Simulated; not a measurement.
# SmB2 (P6/mmm): phonons and vibrational spectra, part 3 of 3

Aim: the vibrations of SmB2 (P6/mmm), their spectra, and whether the structure is stable.

DFT PBEsol, scalar-relativistic, plane waves, PAW.

So far. Step 8 (Tight relaxation): The forces vanish by symmetry and the pressure is -0.002 GPa, within the tolerances set. The cell now holds 12.15 Å³/atom. Step 9 (Zone-centre response): Before it was imposed, the acoustic sum rule was missed by 2.2e-5 eV/Å². Small misses are needed for a sound result but don't prove that mesh and cutoff are converged. The lowest optical mode is real, 277 cm⁻¹. The relaxed cell has a = 3.209, c = 4.086 Å (conventional setting).

In doubt: a part-filled 4f shell, where there is one, can sit in one of many states, so energies may not be the lowest and differences between runs may mislead; derivatives with an open 4f shell can jump between states, which bears on forces and vibrations.

## 10. Response at finite wavevector

Stability and thermal properties need the whole zone. Linear response on a 3×3×4 q mesh gives force constants as far as a supercell of that size would.

input.yaml reads:

```yaml
crystal:
  lattice:
    - [3.2094846073, 0.0, 0.0]
    - [-1.6047423036, 2.7794952029, 0.0]
    - [0.0, 0.0, 4.0861234538]
  atoms:
    - { symbol: Sm, position: [0.0, 0.0, 0.0], spin: 5.91 }
    - { symbol: B, position: [0.3333333333, 0.6666666667, 0.5] }
    - { symbol: B, position: [0.6666666667, 0.3333333333, 0.5] }
kpoints:
  mp_grid: { grid: [15, 15, 12] }
hamiltonian:
  xc: pbesol
scf:
  occupations: { method: gaussian, width: 0.15 }
output:
  eigenvalues: true
  populations: true
magnetization:
  spin_polarized: true
phonons:
  method: dfpt
  qmesh: [3, 3, 4]
  temperatures: { t_max: 1000, t_step: 50 }
  qpath:
    path:
      - [[0.0, 0.0, 0.0], [0.5, 0.0, 0.0], [0.33333333, 0.33333333, 0.0], [0.0, 0.0, 0.0], [0.0, 0.0, 0.5], [0.5, 0.0, 0.5], [0.33333333, 0.33333333, 0.5], [0.0, 0.0, 0.5]]
      - [[0.5, 0.0, 0.5], [0.5, 0.0, 0.0]]
      - [[0.33333333, 0.33333333, 0.5], [0.33333333, 0.33333333, 0.0]]
    npoints: 10
```

Command:

```sh
$ dft run input.yaml --threads 4 --pin off --max-ram 14336MiB --backend cpu --events-out ev --progress --plain --runs-dir out
```

Numbers of over 12 decimals in the logs are rounded to 6 here.

The log of the run:

```text
Warning: phonons: the dynamical matrix that this run interpolates holds no multipole term above the dipole-dipole one, and a site of this crystal is no centre of inversion, so its interpolated transverse optical and acoustic branches and sound speeds can stay off near Gamma, and the density of states and the thermodynamics with them. What a run solves at a wave vector of phonons.qpoints, Gamma apart, where the deck admits one, is free of this, and under fd what a larger phonons.supercell samples
[...]
Crystal: 3 atoms, lattice volume = 36.451 Å³
Basis set: ecut = 420 eV, 745 PW (Γ), exchange–correlation on 48×48×60 points (8 copies of the dense FFT grid, shifted against one another)
Bands: 19, of which v1, the nominal top of the filled ones, is band 11 counted from 1 (10 counted from 0)
Symmetry: 24 space group operations
[...]
k-points: 189 of 2700
[...]
Starting moments: Σ|m| = 5.91 μB on 1 of 3 sites
[...]
SCF 1 converged in 14 iterations: F = -8451.065293 eV  dr2 = 1.05e-8
[...]
SCF iter   9: F=-8451.065293 eV  HF=-8451.065293 eV  |F-HF|=1.82e-12  |Δ(HF+E_count)|=  3.64e-12  Δρ=5.77e-8 (↑5.77e-8 ↓7.49e-9)  dr2=1.17e-12  dr2_m=2.82e-13  M=5.700 μB ∫|m|=5.899 μB  ethr=1.00e-12  ⟨swp⟩=3.0  Hψ=23708  notcnv=0
SCF 2 converged in 9 iterations: F = -8451.065293 eV  dr2 = 1.17e-12
[...]
SCF iter   1: F=—  HF=-8451.065293 eV  |F-HF|=—  |Δ(HF+E_count)|=         —  Δρ=2.92e-7 (↑2.92e-7 ↓5.22e-8)  dr2=1.68e-11  dr2_m=9.49e-12  M=5.700 μB ∫|m|=5.899 μB  β_m=0.30  ethr=5.61e-9  ⟨swp⟩=4.0  Hψ=55048  notcnv=0
eigensolver tolerance schedule: the retry pair's looser diagonalisation over-reported the residual by 73575.08 of it (diagonalisation noise at 0.15 of the residual, at the tolerance the schedule requests for it); recorded, not acted on — ethr = c·dr2/N_el stays at c = 1.0e-1
SCF iter   2: F=—  HF=-8451.065293 eV  |F-HF|=—  |Δ(HF+E_count)|=   2.76e-8  Δρ=1.28e-6 (↑1.28e-6 ↓1.34e-7)  dr2=5.85e-10  dr2_m=1.39e-10  M=5.700 μB ∫|m|=5.899 μB  β_m=0.30  ethr=1.00e-12  ⟨swp⟩=2.8  Hψ=12933  notcnv=0
SCF iter   3: F=-8451.065293 eV  HF=-8451.065293 eV  |F-HF|=0.00e0  |Δ(HF+E_count)|=  3.09e-11  Δρ=2.16e-8 (↑2.16e-8 ↓1.75e-8)  dr2=8.69e-13  dr2_m=3.29e-14  M=5.700 μB ∫|m|=5.899 μB  ethr=1.00e-12  ⟨swp⟩=2.5  Hψ=21787  notcnv=0
SCF 3 converged in 3 iterations: F = -8451.065293 eV  dr2 = 8.69e-13
phonons: the bands overlap, so this run is a metal and interpolates without the dipole-dipole term. If the crystal is really an insulator or semiconductor, its LO-TO splitting is missing
NSCF: frozen V_eff on 189 k-points
[...]
DFPT response loops at q = (0, 0, 0) (fractional): preconditioner auto → Kerker (q_TF=auto, 2.508 Å⁻¹) (partly filled bands, converged f_vac=0.000); β = 1.00, the filter's whole step (`scf.mixing.beta` (0.30) is not read by the response loops under this deck's `scf.mixing.preconditioner`; to damp them name `kerker` or `kerker_dos`, under which they read `scf.mixing.beta`, and type it under 1.00, their step now; both keys bind the ground state too); Broyden in place of MSR1
[...]
SCF converged after 9 iterations
Magnetization: 5.7005 μB (13.8502 up, 8.1498 down)
Absolute magnetization: 5.8998 μB (∫|ρ↑−ρ↓|, with the PAW one-centre terms)
[...]
Per-site moments (μB) at R_I (Å): [(5.369589, 1.137760), (-0.030289, 0.764361), (-0.030289, 0.764361)]
Free energy (F): -8451.065293 eV
[...]
Internal energy: -8450.966461 eV  (E = F + TS)
E sigma→0 (E₀):  -8451.015877 eV
Entropy (-TS):   -0.098833 eV (-32.944 meV/atom)
Fermi energy:    14.304517 eV
[...]
--- Band table (eV; the first three rows and the last of 378) ---
  k-point 0 ↑: bands = [... 7 lower, 13.5780, 13.9256, 13.9256, 14.0149, 14.0149, 14.0189, 14.0189, 14.2316, ... 4 higher]
  k-point 1 ↑: bands = [... 7 lower, 13.5778, 13.8070, 13.8070, 14.0247, 14.0247, 14.1806, 14.1806, 14.2316, ... 4 higher]
  k-point 2 ↑: bands = [... 7 lower, 13.6627, 13.6924, 13.6924, 14.0413, 14.0413, 14.2316, 14.4343, 14.4343, ... 4 higher]
  k-point 188 ↓: bands = [... 7 lower, 14.8225, 14.8225, 17.4645, 17.6302, 17.6302, 17.7612, 17.7612, 17.7739, ... 4 higher]
--- Phonons (Γ-DFPT): 4 representative perturbations + reference (Σ response iterations 12) ---
  ASR residual: 4.759e-5 → 0.000e0 eV/Å²; symmetrization residual: 3.204e-7 eV/Å²
  ASR residual per site (eV/Å²): 4.76e-5 2.52e-6 2.52e-6
  Γ frequencies (cm⁻¹): 0.00 0.00 0.00 277.32 277.32 317.88 558.89 558.89 590.89
--- Phonons (arbitrary-q DFPT): 9 irreducible q on the 3×3×4 mesh ---
  q = [0.0000, 0.0000, 0.0000] (star 1, of the zone-centre solve; hermiticity 7.37e-8, symmetrization 3.48e-11): -0.00 -0.00 0.00 277.32 277.32 317.88 558.89 558.89 590.89
  q = [0.0000, 0.0000, 0.2500] (star 2, 4 solved perturbations in 2184 linear systems a pass and spin channel, the states on 768 of 2700 k-point pairs; hermiticity 8.70e-8, symmetrization 1.64e-9): 76.35 76.35 103.64 269.90 269.90 335.18 545.09 545.09 570.02
[...]
q = [0.0000, 0.3333, 0.0000] (star 6, 6 solved perturbations on 840 of 2700 k-point pairs; hermiticity 6.01e-8, symmetrization 2.75e-10): 74.73 112.38 134.58 383.43 393.82 495.66 541.94 582.32 640.94
[...]
sum rule: each row above includes the acoustic sum rule's correction from the zone centre's row sums; it moved no ω² by more than (0.29 cm⁻¹)²
  mesh force constants: q→R imaginary residual 0.00e0; ASR residual 4.759e-5 → 0.000e0 eV/Å²; symmetrization residual 1.243e-14 eV/Å²
  interpolated dispersion: 93 rows × 9 modes
  density of states and harmonic sums: on the 24×24×16 q-mesh, interpolated from the force constants of a 3×3×4 supercell (no non-analytic term)
  largest difference from the sums on the solved wave vectors: F 1.90e-2 eV, S 2.61e-5 and C_V 7.15e-6 eV/K
  zero-point energy: 0.206463 eV/cell   skipped modes (ω ≤ 0): 3   left out of the sums: 3.62e-5 of the cell's modes: C_V's classical limit lies that fraction below 3 k_B per atom; for a crystal, a wire or a layer, F and S can be off by more, and a phonons.interpolated_qmesh denser along its periods is the remedy for the sampling
--- Löwdin populations: 3 sites ---
  site symbol       q [e]    m [muB]
     0     Sm     15.8351     5.7937
     1      B      3.0698    -0.0497
     2      B      3.0698    -0.0497
  spilling = 0.001151 (of n_electrons = 22.000000)
```

It took 16 min on 4 threads of Arm Neoverse V1, shared host; peak memory 4.9 GiB; 63 min of CPU time.

This step gave:

```yaml
sum_rule_residual_before_enforcement: 4.76e-5 eV/Å²
lowest_frequency_on_the_path: 0 cm⁻¹
highest_frequency_on_the_path_or_at_a_solved_wavevector: 650.4 cm⁻¹
mean_frequency: 370.1 cm⁻¹
debye_temperature_second_moment: 785 K
logarithmic_mean_frequency: 291.8 cm⁻¹
lowest_mode_on_the_q_mesh_acoustic_modes_at_gamma_apart: 74.73 cm⁻¹
zero_point_energy_per_atom: 68.82 meV
heat_capacity_at_300_k: 18.60 J/(mol atoms K)
vibrational_entropy_at_300_k: 20.24 J/(mol atoms K)
edges_of_the_widest_gap_between_branches_on_path_and_mesh: 149, 260.1 cm⁻¹
```

Frequencies (cm⁻¹) solved at each irreducible wavevector; negative means imaginary. Frequencies by wavevector, by row:

```
q in reciprocal lattice units  star  mode 1  mode 2  mode 3  mode 4  mode 5  mode 6  mode 7  mode 8  mode 9
                        0 0 0     1       0       0       0   277.3   277.3   317.9   558.9   558.9   590.9
                     0 0 0.25     2    76.3    76.3   103.6   269.9   269.9   335.2   545.1   545.1     570
                     0 0 -0.5     1   113.2   113.2   141.1   260.1   260.1   358.2   541.7   541.7   573.6
                   0 0.3333 0     6    74.7   112.4   134.6   383.4   393.8   495.7   541.9   582.3   640.9
                0 0.3333 0.25    12      90    94.3   126.6   378.4   395.9   497.2   538.8     585   638.6
                0 0.3333 -0.5     6    88.5   103.2   109.4   378.8   397.8   500.5   543.9   584.6   635.3
              0.3333 0.3333 0     2   118.5   125.3   125.3   471.6   471.6     548     548   581.1     582
           0.3333 0.3333 0.25     4   109.3   121.8   121.8   462.1   462.1   556.7   556.7   571.6   578.1
           0.3333 0.3333 -0.5     2    89.2     117     117   456.8   456.8   556.8   565.2   565.2   574.1
```

Interpolated from a 3×3×4 q mesh. Phonon branches along the path, in cm⁻¹:

```
    point  branch 1  branch 2  branch 3  branch 4  branch 5  branch 6  branch 7  branch 8  branch 9
        Γ         0         0         0       277       277       318       559       559       591
        M        84       119       149       437       441       497       561       573       650
        K       118       125       125       472       472       548       548       581       582
        Γ         0         0         0       277       277       318       559       559       591
        A       113       113       141       260       260       358       542       542       574
        L       101       102       102       413       445       508       567       578       645
        H        89       117       117       457       457       557       565       565       574
        A       113       113       141       260       260       358       542       542       574
jump to L       101       102       102       413       445       508       567       578       645
        M        84       119       149       437       441       497       561       573       650
jump to H        89       117       117       457       457       557       565       565       574
        K       118       125       125       472       472       548       548       581       582
```

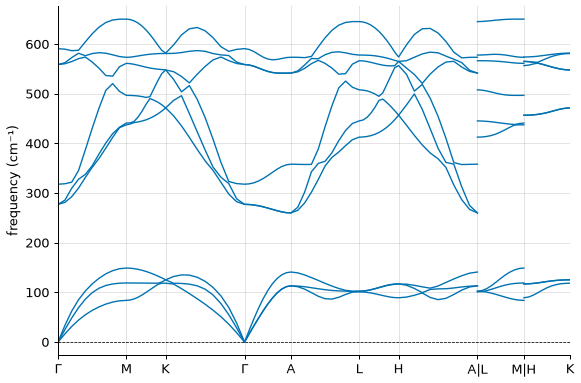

Phonon branches along the path.

The phonon density of states has structure finer than the step of the table below, so its rows give means over 50 cm⁻¹, whole bins alone (the curve runs from 5 to 655 cm⁻¹). Peaks (cm⁻¹: height): 105.0: 0.0640, 415.0: 0.0182, 505.0: 0.0214, 585.0: 0.0562, 635.0: 0.0283.

Tetrahedra on a 24×24×16 mesh, mean over bins of 10 cm-1. Interpolated from a 3×3×4 q mesh. Phonon density of states against wavenumber; means over each step:

```csv
wavenumber (cm⁻¹),phonon density of states (1/cm⁻¹/cell)
50,0.00461
100,0.0464
150,0.00895
200,0
250,3.4e-4
300,0.00364
350,0.0115
400,0.0153
450,0.0130
500,0.0159
550,0.0269
600,0.0222
```

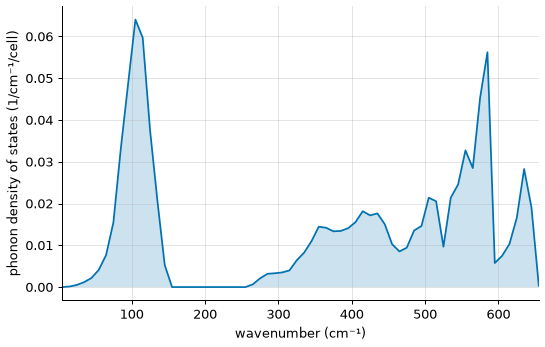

Phonon density of states, plotted against wavenumber.

The partial phonon density of states has structure finer than the step of the table below, so its rows give means over 25 cm⁻¹, whole bins alone (the curve runs from -10 to 680 cm⁻¹). Peaks (cm⁻¹: height): B 415.2: 0.0180, 580.1: 0.0606, 636.5: 0.0257; Sm 107.2: 0.0617.

Phonopy on the run's constants, 21x21x13 mesh, Gaussian sigma 4.9 cm-1. Interpolated from a 3×3×4 q mesh. Partial phonon density of states against wavenumber; means over each step; values in 1/cm⁻¹/cell:

| wavenumber (cm⁻¹) | B | Sm |
| --- | --- | --- |
| 25 | 6.9e-5 | 5.7e-4 |
| 50 | 2.9e-4 | 0.00322 |
| 75 | 9.1e-4 | 0.0177 |
| 100 | 0.00107 | 0.0524 |
| 125 | 4.3e-4 | 0.0388 |
| 150 | 3.1e-5 | 0.00451 |
| 175 | 0 | 1.3e-6 |
| 200 | 0 | 0 |
| 225 | 0 | 0 |
| 250 | 9.6e-5 | 1.4e-6 |
| 275 | 0.00192 | 1.1e-4 |
| 300 | 0.00320 | 1.7e-4 |
| 325 | 0.00611 | 3.3e-4 |
| 350 | 0.0120 | 5.0e-4 |
| 375 | 0.0128 | 5.0e-4 |
| 400 | 0.0147 | 4.1e-4 |
| 425 | 0.0171 | 2.7e-4 |
| 450 | 0.0127 | 6.9e-5 |
| 475 | 0.0101 | 4.8e-5 |
| 500 | 0.0177 | 4.9e-5 |
| 525 | 0.0170 | 4.6e-5 |
| 550 | 0.0273 | 9.2e-5 |
| 575 | 0.0434 | 1.4e-4 |
| 600 | 0.0124 | 2.8e-5 |
| 625 | 0.0178 | 2.3e-5 |
| 650 | 0.0108 | 1.2e-5 |

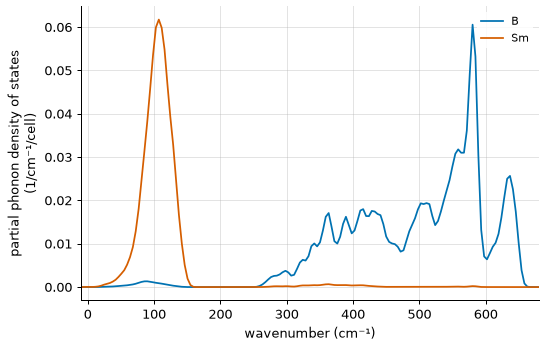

Partial phonon density of states against wavenumber.

Harmonic thermodynamic functions per atom, from the density of states. Interpolated from a 3×3×4 q mesh. Thermodynamic functions, by row:

| T (K) | F_vib (meV/atom) | S (J/mol-atom/K) | C_V (J/mol-atom/K) |
| --- | --- | --- | --- |
| 0 | 68.82 | 0 | 0 |
| 50 | 68.55 | 1.939 | 4.177 |
| 100 | 66.45 | 6.077 | 7.858 |
| 200 | 56.23 | 13.54 | 14.3 |
| 300 | 38.65 | 20.24 | 18.6 |
| 400 | 14.64 | 25.94 | 20.91 |
| 500 | -14.81 | 30.76 | 22.2 |
| 600 | -48.88 | 34.88 | 22.98 |
| 700 | -86.92 | 38.46 | 23.47 |
| 800 | -128.4 | 41.62 | 23.8 |
| 900 | -173.1 | 44.43 | 24.03 |
| 1000 | -220.5 | 46.97 | 24.2 |

Harmonic mean-square displacement, third of the trace. Interpolated from a 3×3×4 q mesh. Mean square displacements, by row:

```
T (K)  Sm1 U_eq (Å²)  B2 U_eq (Å²)  B3 U_eq (Å²)
    0         0.0011       0.00341       0.00341
  100        0.00192        0.0037        0.0037
  300        0.00509       0.00537       0.00537
  600        0.01004       0.00908       0.00908
```

Symmetry leaves 9 wavevectors to solve. The lowest mode among them, the acoustic zeros apart, lies at q = (0, 0.333, 0) and is real, 74.7 cm⁻¹.

## 11. Outcome

| Quantity | Value |
| --- | --- |
| space group after relaxation (within 0.01 Å) | P6/mmm |
| volume per atom | 12.2 Å³ |
| electronic character | no gap on this mesh |
| highest optical mode at the zone centre (no LO-TO term) | 591 cm⁻¹ |
| lowest optical zone-centre mode | 277 cm⁻¹ |
| lowest mode on the q mesh (acoustic modes at Γ apart) | 74.7 cm⁻¹ |
| highest frequency on the path or at a solved wavevector | 650 cm⁻¹ |
| zero-point energy per atom | 68.8 meV |
| heat capacity at 300 K | 18.6 J/(mol atoms K) |
| vibrational entropy at 300 K | 20.2 J/(mol atoms K) |
| Debye temperature (second moment) | 785 K |
| imaginary modes on the 3×3×4 q mesh | none |
| net magnetic moment of the cell as run | 5.70 μB |

**Reading.** The structure is a minimum as far as tested: no mode is imaginary at the 9 irreducible wavevectors of the 3×3×4 mesh, and the softest away from the acoustic zeros lies at 75 cm⁻¹. The optical modes at Γ span 277 to 591 cm⁻¹. The highest mode in this list at Γ, 590.9 cm⁻¹, is mostly motion of B (100 % of the kinetic energy). On the path and the mesh, the widest gap between branches runs from 149 to 260 cm⁻¹. The magnetic state is the one that the run reached from its starting moments; a lower one was not ruled out. With no gap, or one that is small against the smearing, the frequencies hang on the k mesh and the smearing, most of all near Kohn anomalies. The 4f shell is treated without a U, so valence and screening may be off. Spin-orbit coupling is left out, which can matter for the heavy elements here. These are harmonic frequencies at zero temperature: anharmonic shifts, linewidths and thermal expansion are left out.

[Logs are printed without paths, hosts, clocks, repeated set-up lines and the standing remarks that a program may print on its own settings, such as how far it seeks lower states.]

[Hosts, paths, dates, database ids (printed as entryN), source tags and the programs' standing remarks are cut or masked in the printed files.]
